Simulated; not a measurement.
Si$_{4}$NH$_{13}$O: single-point calculation

The run: single-point calculation of Si$_{4}$NH$_{13}$O. Method and program: RKS PBE0-D4/def2-TZVPP.

The geometry is the product side of a reaction. The reaction was set up to form Si1–N7 and Si2–H6 and to break Si1–Si2 and H6–N7 (atoms counted from 1 in the order of the input); sticks are drawn by distance alone. The geometry comes from this level: PBE0-D4/def2-TZVP.

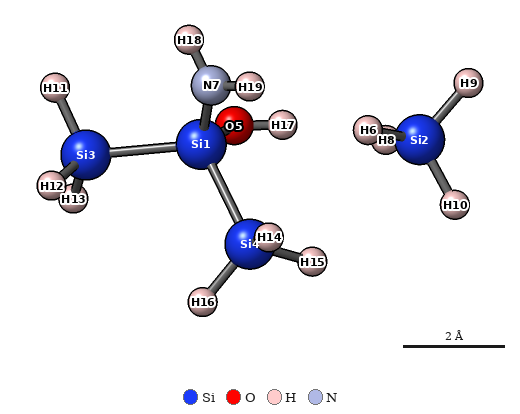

*The structure (ball-and-stick view, seen at a tilt; atoms are numbered from 1 in the order of the input).*

Bond lengths as drawn: H–N 1.01 Å, H–O 0.96 Å, H–Si 1.48 to 1.49 Å, N–Si 1.71 Å, O–Si 1.66 Å and Si–Si 2.34 to 2.36 Å.

Input
```yaml
crystal:
  periodic: [false, false, false]
  atoms:
    - {symbol: Si, position_ang: [-0.193568, 0.502992, -0.876622]}
    - {symbol: Si, position_ang: [1.311373, -2.394211, 1.973737]}
    - {symbol: Si, position_ang: [-1.301605, 1.761438, -2.508375]}
    - {symbol: Si, position_ang: [-1.172249, 0.691092, 1.260912]}
    - {symbol: O, position_ang: [-0.324029, -1.054711, -1.429500]}
    - {symbol: H, position_ang: [1.606350, -0.954830, 1.758852]}
    - {symbol: N, position_ang: [1.394842, 1.124869, -0.710822]}
    - {symbol: H, position_ang: [0.506884, -2.896351, 0.827153]}
    - {symbol: H, position_ang: [2.583524, -3.154973, 2.037472]}
    - {symbol: H, position_ang: [0.540089, -2.570548, 3.226546]}
    - {symbol: H, position_ang: [-0.487452, 1.837546, -3.755179]}
    - {symbol: H, position_ang: [-1.508776, 3.148797, -2.008799]}
    - {symbol: H, position_ang: [-2.628318, 1.179094, -2.844677]}
    - {symbol: H, position_ang: [-0.306431, 1.457768, 2.200856]}
    - {symbol: H, position_ang: [-1.401163, -0.659282, 1.854785]}
    - {symbol: H, position_ang: [-2.492943, 1.373986, 1.184469]}
    - {symbol: H, position_ang: [-0.032379, -1.755449, -0.840904]}
    - {symbol: H, position_ang: [1.996322, 1.286310, -1.502198]}
    - {symbol: H, position_ang: [1.909626, 1.076462, 0.152096]}
basis:
  gaussian: {orbitals: def2-TZVPP}
hamiltonian: {xc: pbe0, dispersion: d4}
output: {orbitals: {seedname: orbitals}}
```

Hardware: 4 CPU threads and a GPU, shared host.

Command:
```bash
dft run in.yaml --threads 4 --pin off --events-out ev --progress --plain --max-ram 41984MiB --backend cuda --devices 0, --max-vram 37GiB
```

The program's output
```
Functional definition: PBE0
  name "PBE0"
  cite "Adamo & Barone, J. Chem. Phys. 110, 6158 (1999) doi:10.1063/1.478522"
  cite "Perdew, Burke & Ernzerhof, Phys. Rev. Lett. 77, 3865 (1996) doi:10.1103/PhysRevLett.77.3865"
  parent pbe
  parameter a = 0.25
  parameter kappa = 0.804
  parameter beta = 0.06672455060314922
  exchange = (1 - a)*pbe_x(kappa = kappa, mu = beta*pi^2/3) + a*exact_x
  correlation = pbe_c(beta = beta)
2237 factors; their error is unknown
mean field evaluation 1: about -35236.2092 eV, gradient 7.5e1 eV
mean field evaluation 2: about -35221.6587 eV, gradient 1.1e2 eV
mean field evaluation 4: about -35245.8925 eV, gradient 4.9e0 eV
mean field evaluation 8: about -35245.9420 eV, gradient 3.4e-1 eV
mean field evaluation 16: about -35246.0153 eV, gradient 1.9e-4 eV
mean field -35246.01528997 eV, -1295.2671712992 hartree, gradient 1.9e-5 eV, S^2 0.000000; 0 other end points of the search recorded, 0 dependent functions left out
reference -35246.01533810 eV, -1295.2671730681 hartree; 42, 42 occupied and 370, 370 virtual orbitals, 2237 factors
Total energy: -35246.45607474 eV, -1295.2833698406 hartree
```

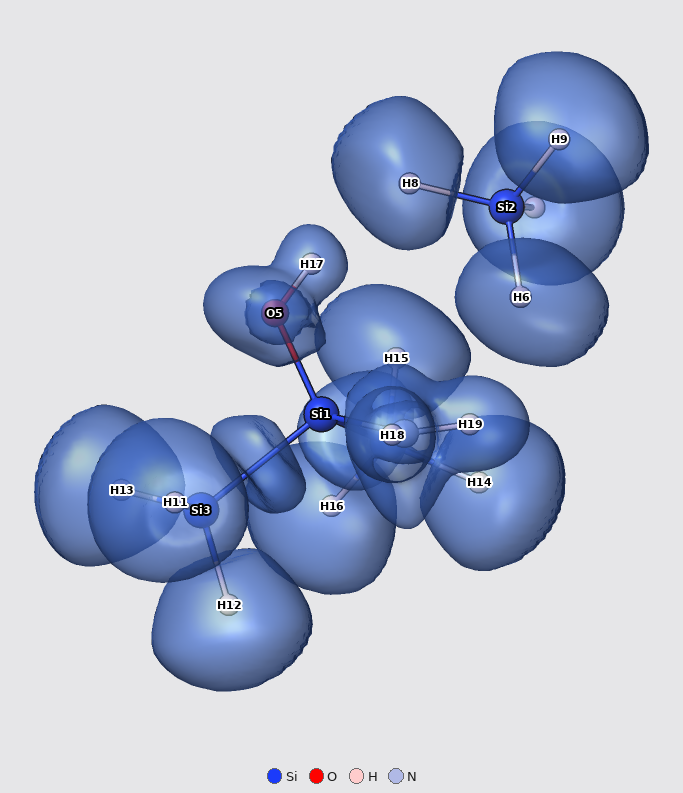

*Isosurface of the ELF at 0.75 (blue), seen at an oblique angle. Core shells and regions of very low density are left out.*

Along the contacts the grid gives the following. Si–O (1.66 Å): the ELF peaks at about 0.85 between the atoms (a polar covalent bond).

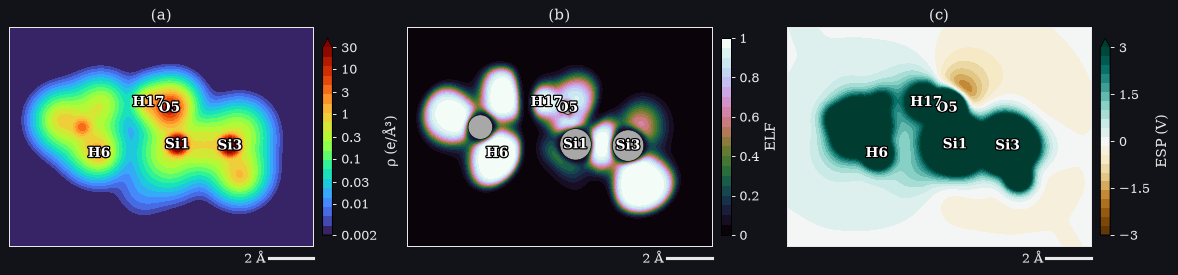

*(a) electron density; (b) ELF; (c) molecular electrostatic potential on the plane of atoms Si3, Si1 and O5. Grey discs, where drawn, cover atomic cores.*

Si–Si (2.34 Å): ρ is about 0.66 e/Å³ halfway; the ELF peaks at about 1 between the atoms (a shared electron pair).

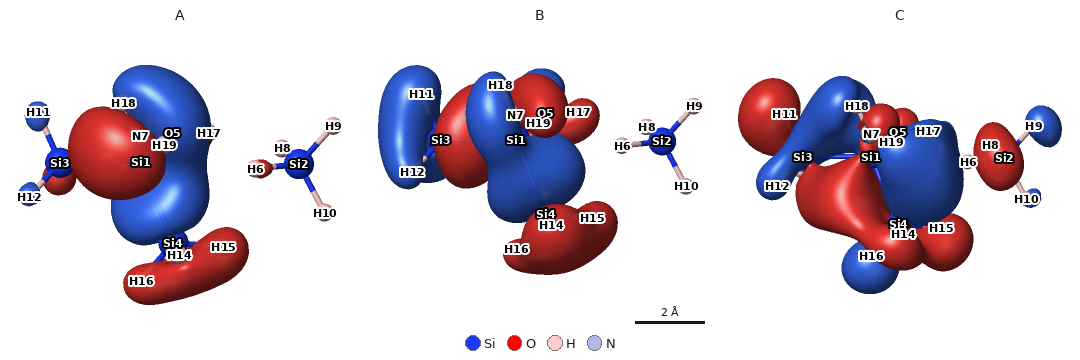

*Three frontier orbitals at ±0.05 Å⁻³ᐟ² (blue and red are the two phases).*

A is the HOMO−1 (−7.78 eV). It lies mainly on N7 (55 %), Si1 (15 %), O5 (10 %) and Si4 (10 %). B is the HOMO (−7.32 eV). Its weight (Hirshfeld) is mainly on Si1 (25 %), Si3 (20 %), Si4 (20 %) and N7 (10 %). C is the LUMO (−0.39 eV). It lies mainly on Si1 (25 %), Si4 (20 %) and Si3 (15 %). The HOMO–LUMO gap is 6.93 eV between the orbital energies.

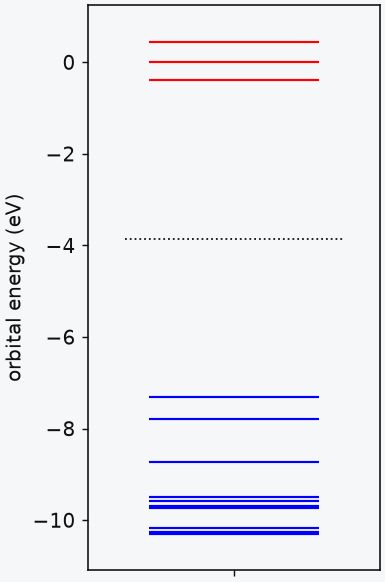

*Orbital energies near the frontier; the dotted line parts filled from empty levels, and levels within 0.02 eV of each other stand side by side.*

Highest filled −7.32 eV, lowest empty −0.39 eV, 6.93 eV apart.

Summary

```json
{"quantity": "outcome", "value": "converged"}
{"quantity": "total energy", "value": "−35246.4561 eV"}
{"quantity": "mean-field energy", "value": "−35246.0153 eV"}
{"quantity": "dispersion energy", "value": "−0.4407 eV"}
{"quantity": "SCF solution under orbital rotations", "value": "stable"}
{"quantity": "HOMO", "value": "−7.32 eV"}
{"quantity": "LUMO", "value": "−0.39 eV"}
{"quantity": "wall time", "value": "3.3 s (CPU time 4.5 s)"}
{"quantity": "peak memory", "value": "0.91 GiB"}
```

Hardware used: one NVIDIA H100 GPU, with 4 threads of AMD EPYC 7R13. The machine and GPU were shared with other jobs. The program was a development build.
